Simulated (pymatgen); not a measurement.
# Na₃VF₆ with part of its V replaced by P

Na₃VF₆ in the cubic space group Fm3̄m, a = 8.251 Å (computed by DFT). Kinematic patterns for neutrons of 1.1545 Å, with 50 % of the V atoms replaced at random by P. Each pattern is scaled to its strongest line.

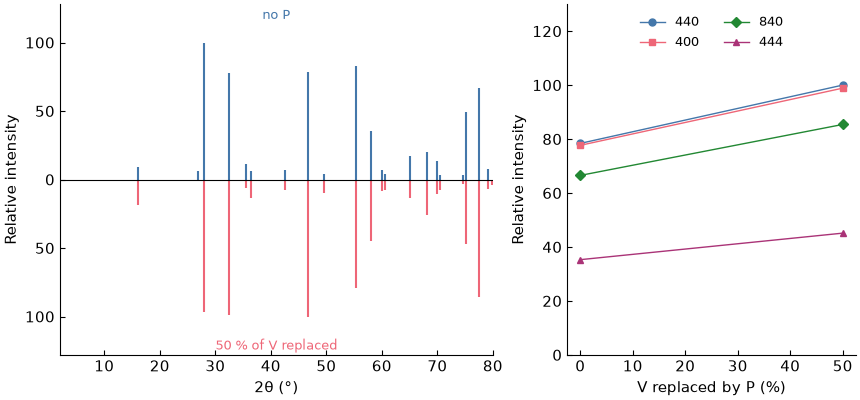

(440) at 46.63° changes most, from 78 % of the strongest line to 100 %. For neutrons V has a scattering length of −0.4 fm and P one of 5.1 fm, so the site's average goes to 2.4 fm. The cell was kept fixed, so the lines stay where they are; in a real solid solution the lattice constants would change too and shift them. The run says nothing on whether this crystal structure is the stable one.

What the underlying runs cost (pymatgen, neutron powder pattern, Na3VF6): 2 runs, 1.9 s each, on 1 thread of Arm Neoverse V1, shared host.
